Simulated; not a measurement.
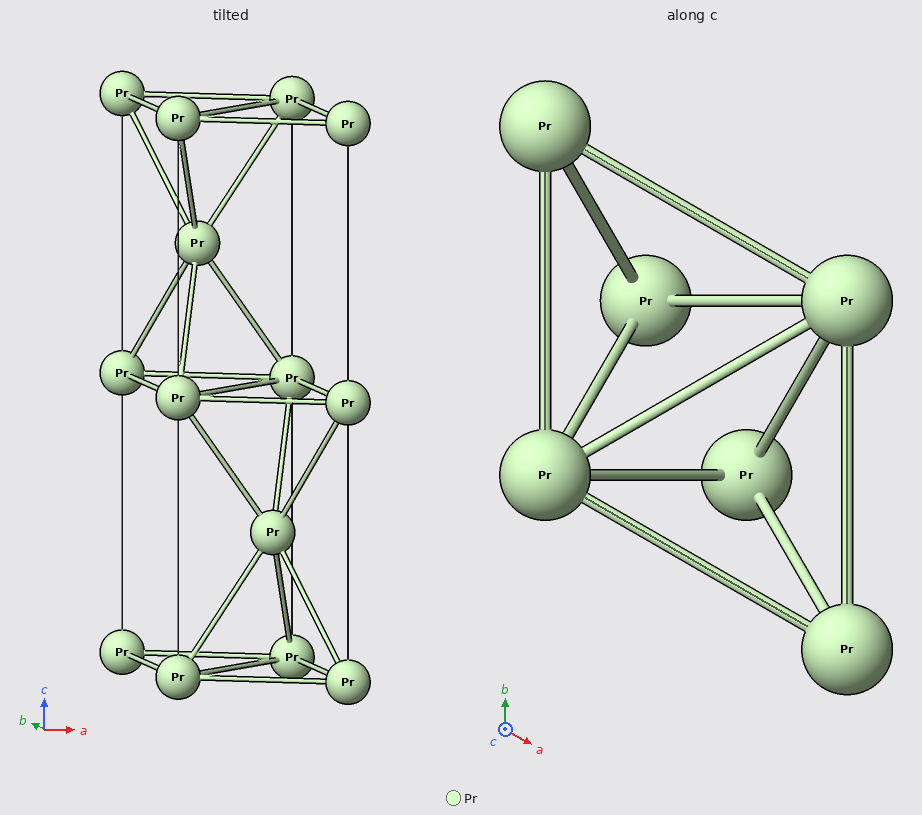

The crystal in a ball-and-stick representation, seen slightly off an axis and along the c axis. The wireframe shows the conventional unit cell.

> How many atoms belong to the cell?

4 (praseodymium), counting shared atoms by their share.

> What kind of lattice is this?

Primitive hexagonal.

> Space group?

P6_3/mmc (No. 194), with Pr on 2a and Pr on 2d.

> Which known structure type is this?

Double hexagonal close-packed (α-La type).

> Is the bonded network molecular, chain-like, layered or three-dimensional?

The bonds build a three-dimensional framework.

The structure was taken from a structure as deposited in the Crystallography Open Database. Earlier steps of the study may have refined or changed the cell and positions. It went into a calculation with the program.

The PBE equation of state behind this (4 atoms in its input) needed 6.3 min (wall time) on 4 threads (processor not recorded). The program was a development build.
